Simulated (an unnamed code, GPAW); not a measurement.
# NiSeS (model structure) sheet: optical absorption, part 2 of 2

Wanted: the polarisability per area and the absorbance of a NiSeS (model structure) sheet. The structure is a model built here, which may or may not match a known phase. The cell is first relaxed with the unnamed code.

GPAW 26.7.0; DFT, RPBE, plane-wave PAW (GPAW data sets), scalar-relativistic, RPA, optical limit.

So far: Set-up; Relaxation.

**3. Ground state**

First the ground state: is it a metal or has it a gap?

This step: DFT, RPBE, plane-wave PAW (GPAW data sets), scalar-relativistic, ground state (GPAW 26.7.0).

The cell differs from the one that the last finished run ended in (c 28.733 → 18.543 Å).

Input file gs.py:

```python
from ase import Atoms
from ase.dft.bandgap import bandgap
from gpaw import GPAW, PW, FermiDirac

atoms = Atoms(['Se', 'Ni', 'S'],
              cell=[[3.477281190888, 0.000000000029, 0.000000000000],
                    [-1.738640595469, 3.011413847396, 0.000000000000],
                    [0.000000000000, 0.000000000000, 18.542752830000]],
              scaled_positions=[[1.000000000000, 1.000000000000, 0.565333921100],
                                [0.333333333333, 0.666666666667, 0.495807080500],
                                [0.666666666667, 0.333333333333, 0.434666078900]],
              pbc=[True, True, False])
atoms.set_initial_magnetic_moments([0.0, 1.0, 0.0])
atoms.calc = GPAW(mode=PW(450), xc='RPBE', kpts={'size': (7, 7, 1), 'gamma': True},
                  occupations=FermiDirac(0.05), maxiter=150, txt='gs.txt')
print('energy (eV)', atoms.get_potential_energy())
print('Fermi level (eV)', atoms.calc.get_fermi_level())
print('valence electrons', atoms.calc.get_number_of_electrons())
print('gap (eV)', bandgap(atoms.calc, output=None)[0])
print('direct gap (eV)', bandgap(atoms.calc, direct=True, output=None)[0])
print('moments', atoms.get_magnetic_moments().round(3).tolist())
atoms.calc.write('gs.gpw')
```

Run with:

```bash
> OMP_NUM_THREADS=1 python gs.py
```

Numbers of over 12 decimals in the logs are rounded to 6 here.

The log of the run:

```text
__  _  _
 | _ |_)|_||  |
 |__||  | ||/\| - 26.7.0

Versions:
  Python: 3.12.14
  ASE:    3.29.0
  Numpy:  2.5.5
  Scipy:  1.18.1
  Libxc:  7.0.0

Input parameters:
  mode=PW(ecut=450.000000),
  kpts=MonkhorstPack(size=(7, 7, 1), gamma=True),
  maxiter=150,
  occupations=Occupations(name='fermi-dirac', width=0.05, fixmagmom=False),
  xc=XC(name='RPBE')

Diagonalizing LCAO Hamiltonian
Converting LCAO to pw mode

             Se

        Ni

           S

Atoms  # Å, Bohr magnetons
|   | symbol |         x |        y |         z |    initial magnetic moments |
| 0 |     Se |  1.738641 | 3.011414 | 10.482847 | ( 0.0000,  0.0000,  0.0000) |
| 1 |     Ni | -0.000000 | 2.007609 |  9.193628 | ( 0.0000,  0.0000,  1.0000) |
| 2 |      S |  1.738641 | 1.003805 |  8.059906 | ( 0.0000,  0.0000,  0.0000) |

Unit cell  # Å
| periodic |         x |        y |         z |   lengths |     angles |
|      yes |  3.477281 | 0.000000 |  0.000000 |  3.477281 |  90.000000 |
|      yes | -1.738641 | 3.011414 |  0.000000 |  3.477281 |  90.000000 |
|       no |  0.000000 | 0.000000 | 18.542753 | 18.542753 | 120.000000 |

Number of symmetries: 6
Symmetry operations  # r_c * U_cc + t_c -> r_c
|   | kind |            matrix            |
| 0 |  σ   |  1, 1, 0,  0,-1, 0,  0, 0, 1 |
| 1 |  E   |  1, 0, 0,  0, 1, 0,  0, 0, 1 |
| 2 |  C3  |  0, 1, 0, -1,-1, 0,  0, 0, 1 |
| 3 |  σ   |  0,-1, 0, -1, 0, 0,  0, 0, 1 |
| 4 |  σ   | -1, 0, 0,  1, 1, 0,  0, 0, 1 |
| 5 |  C3  | -1,-1, 0,  1, 0, 0,  0, 0, 1 |

BZ-sampling:
  Number of BZ points: 49
  Number of IBZ points: 8

  Monkhorst-Pack size: [7, 7, 1]
  Monkhorst-Pack shift: [0, 0, 0]

K-points  # in reciprocal-cell coordinates
|   |                                coordinates |     weight |
| 0 | (  0.00000000,   0.00000000,   0.00000000) | 0.02040816 |
| 1 | (  0.14285714,   0.00000000,   0.00000000) | 0.12244898 |
| 2 | (  0.28571429,  -0.14285714,   0.00000000) | 0.12244898 |
| 3 | (  0.28571429,   0.00000000,   0.00000000) | 0.12244898 |
| 4 | (  0.42857143,  -0.14285714,   0.00000000) | 0.24489796 |
| 5 | (  0.42857143,   0.00000000,   0.00000000) | 0.12244898 |
| 6 | (  0.42857143,   0.28571429,   0.00000000) | 0.12244898 |
| 7 | (  0.42857143,   0.42857143,   0.00000000) | 0.12244898 |

Plane wave coefficients: 4244
Cutoff: 450.000000 eV

Spin-components: 2 (collinear spins)
Bands:           20
Projectors:      16
Spin-degeneracy: 1
Datatype:        complex128

Parallelization:
  kpt:    1
  domain: 1
  band:   1

Density:
  Valence electrons: 28.0
  Components: 2
  Grid points: [18 18 96]
  Charge: 0.0  # |e|

Potential:
  Grid points: [18 18 96]

species:
  Se:
    name:    Selenium
    id:
    Z:       34.0
    valence: 6
    core:    28
    charge:  0.0  # [|e|]
    compensation charges:
      type: gauss
      rc: 0.27  # [Å]
      lmax: 2
    cutoffs:
      filter: 1.77  # [Å]
      core: 2.67  # [Å]
    projectors
    | kind |    occ | energy [eV] | rcut [Å] |
    |   4s |  2.000 |     -17.221 |    0.847 |
    |   4p |  4.000 |      -6.481 |    1.005 |
    |    s |        |       9.991 |    0.847 |
    |    p |        |      20.730 |    1.005 |
    |    d |        |       0.000 |    0.847 |

    Using partial waves for Se as LCAO basis

  Ni:
    name:    Nickel
    id:
    Z:       28.0
    valence: 16
    core:    12
    charge:  0.0  # [|e|]
    compensation charges:
      type: gauss
      rc: 0.36  # [Å]
      lmax: 2
    cutoffs:
      filter: 2.14  # [Å]
      core: 1.98  # [Å]
    projectors
    | kind |    occ | energy [eV] | rcut [Å] |
    |   4s |  2.000 |      -5.557 |    1.164 |
    |   3p |  6.000 |     -71.403 |    1.207 |
    |   4p |  0.000 |      -1.222 |    1.207 |
    |   3d |  8.000 |      -8.814 |    1.138 |
    |    s |        |      21.654 |    1.164 |
    |    d |        |      18.397 |    1.138 |

    Using partial waves for Ni as LCAO basis

  S:
    name:    Sulfur
    id:
    Z:       16.0
    valence: 6
    core:    10
    charge:  0.0  # [|e|]
    compensation charges:
      type: gauss
      rc: 0.24  # [Å]
      lmax: 2
    cutoffs:
      filter: 1.77  # [Å]
      core: 1.66  # [Å]
    projectors
    | kind |    occ | energy [eV] | rcut [Å] |
    |   3s |  2.000 |     -17.247 |    0.974 |
    |   3p |  4.000 |      -6.991 |    0.979 |
    |    s |        |       9.964 |    0.974 |
    |    p |        |      20.220 |    0.979 |
    |    d |        |       0.000 |    0.900 |

    Using partial waves for S as LCAO basis

Reference energy: -118344.804931  # eV

eigensolver:
  PPCG
  Converge bands: occupied
  niter=2

density mixing:
  MSR1-Mixer
  Pratt-step length: 0.05
  Maximum mixing coefficient: 0.75
  Old densities: 10
  SVD Regularization: 0.005
  Good broyden scale: 1.0
  Trust region scale: 1.0
  Backstep threshold: 4.0
  History deletion threshold: 6.0
  Fourier metric: weight=20.0, sigma=0.015

occupation numbers:
  Fermi-Dirac:
    width: 0.0500  # eV

poisson solver:
  ecut: 3600.000000  # eV

xc functional:
  name: RPBE with 2 nearest neighbor stencil

convergence criteria:
- Maximum [total energy] change in last 3 cyles: 0.0005 eV / valence electron
- Maximum integral of absolute [dens]ity change: 0.0001 electrons / valence electron
- Maximum integral of absolute [eigenst]ate change: 4e-08 eV^2 / valence electron
maximum number of iterations: 150

SCF iterations
|iter     |      energy | eigst |  dens |  magmom |
|iter:   1||  -14.853199 | +0.34 |       |  +1.0005|
|iter:   2||  -14.396896 | -1.01 | -0.98 |  +0.9515|
|iter:   3||  -14.312921 | -1.53 | -1.10 |  +0.7656|
|iter:   4||  -14.424065 | -1.97 | -1.25 |  +0.5205|
|iter:   5||  -14.402278 | -1.65 | -1.33 |  +0.1790|
|iter:   6||  -14.410323 | -2.42 | -1.74 |  -0.0137|
|iter:   7||  -14.412722c| -3.25 | -2.08 |  -0.0295|
|iter:   8||  -14.414866c| -3.64 | -2.31 |  -0.0147|
|iter:   9||  -14.415176c| -4.11 | -2.79 |  -0.0033|
|iter:  10||  -14.415208c| -4.61 | -3.25 |  -0.0001|
|iter:  11||  -14.415211c| -5.04 | -3.79 |  +0.0002|
|iter:  12||  -14.415212c| -5.42 | -4.23c|  +0.0001|
|iter:  13||  -14.415212c| -5.75 | -4.73c|  -0.0000|
|iter:  14||  -14.415212c| -6.09 | -5.37c|  -0.0000|
|iter:  15||  -14.415212c| -6.39 | -5.86c|  -0.0000|
|iter:  16||  -14.415212c| -6.74 | -6.11c|  +0.0000|
|iter:  17||  -14.415212c| -7.02 | -6.39c|  +0.0000|
|iter:  18||  -14.415212c| -7.34 | -6.68c|  +0.0000|
|iter:  19||  -14.415212c| -7.57c| -7.31c|  +0.0000|

Converged in 19 steps
Energy contributions relative to reference atoms: (reference = -118344.804931)

Energy contributions:
  Kinetic:          12.655224
  Coulomb:         -11.939897
  Zero:              0.129306
  External:          0.000000
  Xc:              -15.259544
  Entropy:          -0.000604
  Spinorbit:         0.000000
  ----------------------------
  Free energy:     -14.415514
  Extrapolated:    -14.415212

dipole moment: (-6.115631, -11.229037, 0.058103)  # |e|*Ang

Total magnetic moment: (0.000000, 0.000000, 0.000000)

Local magnetic moments
|        x |        y |         z |
| 0.000000 | 0.000000 | -0.000000 |  # Se   0
| 0.000000 | 0.000000 |  0.000000 |  # Ni   1
| 0.000000 | 0.000000 |  0.000000 |  # S    2

Fermi level: -1.932
Eigenvalues  # (at kpt = [0.000, 0.000, 0.000])
| band index |      eig [eV] | occ [0-1] |      eig [eV] | occ [0-1] |
|          0 |       -66.519 |     1.000 |       -66.519 |     1.000 |
|        ... |               |           |               |           |
|          6 |        -6.199 |     1.000 |        -6.199 |     1.000 |
|          7 |        -6.199 |     1.000 |        -6.199 |     1.000 |
|          8 |        -4.463 |     1.000 |        -4.463 |     1.000 |
|          9 |        -4.462 |     1.000 |        -4.462 |     1.000 |
|         10 |        -3.605 |     1.000 |        -3.605 |     1.000 |
|         11 |        -2.810 |     1.000 |        -2.810 |     1.000 |
|         12 |        -2.156 |     0.989 |        -2.156 |     0.989 |
|         13 |        -2.156 |     0.989 |        -2.156 |     0.989 |
|         14 |        -0.424 |     0.000 |        -0.424 |     0.000 |
|         15 |        -0.424 |     0.000 |        -0.424 |     0.000 |
|         16 |         2.361 |     0.000 |         2.361 |     0.000 |
|         17 |         2.947 |     0.000 |         2.947 |     0.000 |
|         18 |         3.490 |     0.000 |         3.490 |     0.000 |
|         19 |         3.717 |     0.000 |         3.717 |     0.000 |

Gap: 0.508 eV
Transition (v -> c):
  (s=0, k=0, n=13, [0.00, 0.00, 0.00]) -> (s=0, k=6, n=14, [0.43, 0.29, 0.00])
Direct/indirect transitions are different
Direct gap: 1.066 eV
Transition at: (s=0, k=2, n=13, [0.29, -0.14, 0.00])
vacuum-level: 3.249  # V

--- standard output ---
energy (eV) -14.415212
Fermi level (eV) -1.932164
valence electrons 28.0
gap (eV) 0.508198
direct gap (eV) 1.065976
moments [-0.0, 0.0, 0.0]
```

Numbers from this step:

| Property | Result |
| --- | --- |
| energy | -14.42 eV |
| Fermi energy | -1.932 eV |
| gap on the k-mesh | 0.5082 eV |
| direct gap on the mesh | 1.066 eV |
| electrons | 28 |

There is a gap, 0.51 eV on this mesh (points off the mesh can give less), so no carriers' term is needed.

**4. Bands for the response**

The response needs many more empty bands than the density does.

This step: DFT, RPBE, plane-wave PAW (GPAW data sets), scalar-relativistic, bands at fixed density (GPAW 26.7.0).

Input file nscf.py:

```python
from ase.dft.bandgap import bandgap
from gpaw import GPAW, FermiDirac

calc = GPAW('gs.gpw').fixed_density(kpts={'size': (24, 24, 1), 'gamma': True}, nbands=55, convergence={'bands': 49},
                                    occupations=FermiDirac(0.001), txt='nscf.txt')
print('gap (eV)', bandgap(calc, output=None)[0])
print('direct gap (eV)', bandgap(calc, direct=True, output=None)[0])
print('top band over the Fermi level (eV)', min(calc.get_eigenvalues(kpt=k)[48] for k in range(len(calc.get_ibz_k_points()))) - calc.get_fermi_level())
calc.write('full.gpw', mode='all')
```

Run with:

```bash
> OMP_NUM_THREADS=1 python nscf.py
```

The log of the run:

```text
Diagonalizing LCAO Hamiltonian
Converting LCAO to pw mode
convergence criteria:
- Maximum integral of absolute [eigenst]ate change: 4e-08 eV^2 / valence electron
maximum number of iterations: 150

SCF iterations
|iter     |      energy | eigst |  dens |  magmom |
|iter:   1||             | +3.48 |       |  +0.0000|
|iter:   2||             | +2.27 |       |  +0.0000|
|iter:   3||             | +1.58 |       |  +0.0000|
|iter:   4||             | +0.67 |       |  +0.0000|
|iter:   5||             | -0.15 |       |  +0.0000|
|iter:   6||             | -1.05 |       |  +0.0000|
|iter:   7||             | -1.81 |       |  +0.0000|
|iter:   8||             | -2.62 |       |  +0.0000|
|iter:   9||             | -3.31 |       |  +0.0000|
|iter:  10||             | -4.04 |       |  +0.0000|
|iter:  11||             | -4.62 |       |  +0.0000|
|iter:  12||             | -5.28 |       |  +0.0000|
|iter:  13||             | -5.84 |       |  +0.0000|
|iter:  14||             | -6.38 |       |  +0.0000|
|iter:  15||             | -6.89 |       |  +0.0000|
|iter:  16||             | -7.30 |       |  +0.0000|
|iter:  17||             | -7.75c|       |  +0.0000|
SCF steps: 17
  __  _  _
 | _ |_)|_||  |
 |__||  | ||/\| - 26.7.0

Versions:
  Python: 3.12.14
  ASE:    3.29.0
  Numpy:  2.5.5
  Scipy:  1.18.1
  Libxc:  7.0.0

Input parameters:
  mode=PW(ecut=450.000000),
  convergence={'bands': 49},
  gpts=array([18, 18, 96]),
  kpts=MonkhorstPack(size=(24, 24, 1), gamma=True),
  maxiter=150,
  nbands=55,
  occupations=Occupations(name='fermi-dirac', width=0.001, fixmagmom=False),
  parallel={},
  xc=XC(name='RPBE')

--- standard output ---
gap (eV) 0.452211
direct gap (eV) 0.732853
top band over the Fermi level (eV) 18.248869
```

Read-outs, printed or worked out from the files:

```
gap on the k-mesh      : 0.4522 eV
direct gap on the mesh : 0.7329 eV
```

**5. Dielectric function, RPA**

Local fields let the induced charge screen the field inside the cell, which as a rule lowers ε, most along directions where the density is uneven.

This step: DFT, RPBE, plane-wave PAW (GPAW data sets), scalar-relativistic, RPA, optical limit (GPAW 26.7.0).

Input file df.py:

```python
from gpaw.response.df import DielectricFunction

df = DielectricFunction('full.gpw', frequencies={'type': 'nonlinear', 'domega0': 0.03, 'omega2': 8},
                        ecut=50,
                        eta=0.15,
                        nbands=49,
                        truncation='2D',
                        txt='df.txt')
for direction in ['x', 'z']:
    df.get_polarizability(xc='RPA', direction=direction, filename=f'df_{direction}.csv')
```

Run with:

```bash
> OMP_NUM_THREADS=1 python df.py
```

The log of the run:

```text
Using integrator: PointIntegrator
NonLinearFrequencyDescriptor(from 0.000 to 86.247 eV, 527 points)
Nonperiodic BCs:  [False False  True]
Using integrator: PointIntegrator
NonLinearFrequencyDescriptor(from 0.000 to 86.247 eV, 527 points)
Nonperiodic BCs:  [False False  True]

Calculating chi0 body with:
    Ground state adapter containing:
    Number of spins: 2
    Number of kpoints: 576
    Number of irreducible kpoints: 61
    Number of completely occupied states: 14
    Number of partially occupied states: 14

    Linear response parametrization:
    q_c: [0.0, 0.0, 0.0]
    Number of frequency points: 527
    Planewave cutoff: 50.0
    Number of bands: 49
    Number of planewaves: 129
    Broadening (eta): 0.15

Integrating chi0 body.

Symmetries of q_c:
    Direct symmetries (Uq -> q): 6
    Indirect symmetries (TUq -> q): 6
In total 12 allowed symmetries.

61 groups of equivalent kpoints. 89.409722% reduction.

Integral kind: spectral function

Calculating chi0 optical extensions with:
    Ground state adapter containing:
    Number of spins: 2
    Number of kpoints: 576
    Number of irreducible kpoints: 61
    Number of completely occupied states: 14
    Number of partially occupied states: 14

    Linear response parametrization:
    Number of frequency points: 527
    Planewave cutoff: 50.0
    Number of bands: 49
    Number of planewaves: 129
    Broadening (eta): 0.15
Integrating chi0 head and wings.

Symmetries of q_c:
    Direct symmetries (Uq -> q): 6
    Indirect symmetries (TUq -> q): 6
In total 12 allowed symmetries.

61 groups of equivalent kpoints. 89.409722% reduction.

Integral kind: spectral function wings
```

Read-outs, printed or worked out from the files:

```
static polarisability along x : 13.30 Å
strongest absorbance peak     : 1.264 eV
peak absorbance               : 10.59 %
```

Some rows of df_x.csv (energy; Re and Im without local fields; Re and Im with them):

```text
0.000000, 14.632195, -0.000000, 13.299397, -0.000000
0.460735, 16.964507, 2.334907, 15.375710, 2.073393
0.943989, 14.239781, 15.742431, 13.061414, 13.965638
1.451455, 0.332188, 13.049450, 0.660231, 11.822578
1.984998, -1.288239, 7.302103, -0.965723, 6.849845
2.546682, -1.016550, 5.320598, -0.593367, 5.018568
3.138794, -1.760661, 4.528655, -1.282135, 4.624321
3.763875, -1.837135, 2.648923, -1.818736, 2.974933
4.424758, -0.579141, 1.439843, -0.727499, 1.491510
5.124608, -0.182622, 1.676847, -0.311409, 1.702836
5.866977, -0.031391, 1.141151, -0.273005, 1.239360
6.655862, 0.980632, 1.709258, 0.631238, 1.459624
7.495775, 0.278669, 2.502403, 0.156831, 2.199811
8.391833, -0.368063, 1.533049, -0.516196, 1.340807
9.349861, -0.106327, 1.613494, -0.304900, 1.225747
10.376517, -0.317472, 1.847599, -0.258054, 1.375408
11.479449, -0.877533, 1.705433, -0.533422, 1.355475
12.667487, -1.101147, 0.997690, -0.865472, 0.836438
13.950874, -0.974995, 0.773224, -0.586260, 0.566566
15.341572, -0.860130, 0.426470, -0.546112, 0.531447
16.853625, -0.708082, 0.281168, -0.545688, 0.439481
```

Values under the direct gap are tails of Lorentzian lines. Absorbance of the free sheet, E ∥ x against photon energy; read off at these points:

```tsv
photon energy (eV)	absorbance of the free sheet, E ∥ x (%)
0.0	0
1.0	8.63
1.3	10.6
2.0	7.89
3.0	8.32
4.0	4.99
5.0	5.16
5.1	5.26
6.0	3.73
7.0	7.32
7.6	9.54
8.0	8.62
9.0	7.10
10.0	7.35
11.0	8.45
11.6	8.99
12.0	8.60
13.0	5.43
14.0	4.80
15.0	4.94
16.0	4.80
17.0	4.42
18.0	3.51
```

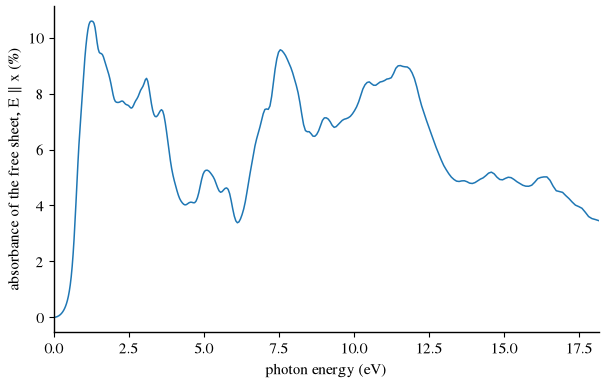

Absorbance of the free sheet, E ∥ x against photon energy.

Values under the direct gap are tails of Lorentzian lines. Im polarisability per area against photon energy; read off at these points:

```tsv
photon energy (eV)	E ∥ x (Å)	E ∥ z (Å)
0.0	0	0
1.0	14.9	0.00807
2.0	6.74	0.0436
3.0	4.76	0.0532
4.0	2.06	0.0145
5.0	1.71	0.0394
6.0	1.01	0.0790
7.0	1.77	0.135
7.6	2.19	0.149
8.0	1.86	0.138
9.0	1.34	0.101
10.0	1.25	0.119
11.0	1.32	0.154
12.0	1.23	0.181
13.0	0.695	0.199
14.0	0.567	0.201
15.0	0.545	0.200
16.0	0.495	0.262
17.0	0.428	0.280
17.8	0.334	0.384
18.0	0.318	0.379
```

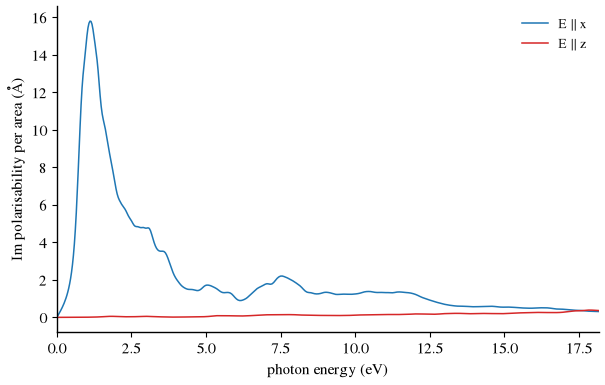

Im polarisability per area against photon energy.

Table of Re polarisability per area by photon energy:

```tsv
photon energy (eV)	E ∥ x (Å)	E ∥ z (Å)
0	13.3	0.371
1	11.6	0.381
2	-0.926	0.354
3	-0.737	0.355
4	-1.56	0.367
5	-0.204	0.417
6	-0.188	0.385
7	0.466	0.400
8	-0.512	0.338
9	-0.278	0.352
10	-0.210	0.396
11	-0.417	0.387
12	-0.807	0.396
13	-0.799	0.408
14	-0.577	0.393
15	-0.538	0.417
16	-0.499	0.427
17	-0.551	0.483
18	-0.507	0.418
```

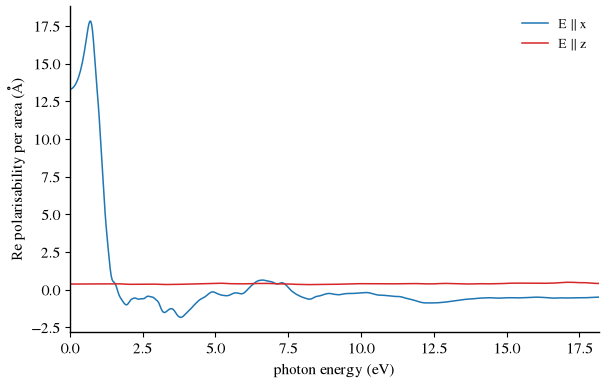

Re polarisability per area, plotted against photon energy.

**6. Results**

```yaml
static_polarisability_along_x: 13.3 Å
strongest_absorbance_peak: 1.26 eV
peak_absorbance: 10.6 %
```

In words: At this level (RPBE, RPA) the NiSeS sheet has a static in-plane polarisability of 13.30 Å and absorbs 7.7 % of green light at normal incidence. In the base run the highest peak of the absorbance is 10.6 % of normally incident light, at 1.26 eV (E ∥ x, up to 18 eV). On the mesh the gap is 0.45 eV and the least direct gap 0.73 eV, so on this mesh the band edges lie at different points. Excitons and phonon-assisted transitions are missing; RPBE gaps are as a rule too small, which pulls the onset down and the polarisability up. The magnetic state comes from one start and need not be the lowest. The sum runs over mesh points, so small or evenly spaced maxima can still be ripples of the mesh. The curves end at 18 eV, about where the summed bands run out. GPAW gives the polarisability directly, with the Coulomb interaction cut off across the sheet. In this version of GPAW the matrix elements of the optical limit are incomplete, which can lower ε − 1 by up to a tenth where first-row anions or d states rule, and shift it by more in d metals.

[Machine, clock and banner lines and Python warnings are left out of the logs.]

[Logs are printed without paths, hosts, clocks, repeated set-up lines and the standing remarks that a program may print on its own settings, such as how far it seeks lower states.]

[Hosts, paths, dates, database ids (printed as entryN), source tags and the programs' standing remarks are cut or masked in the printed files.]
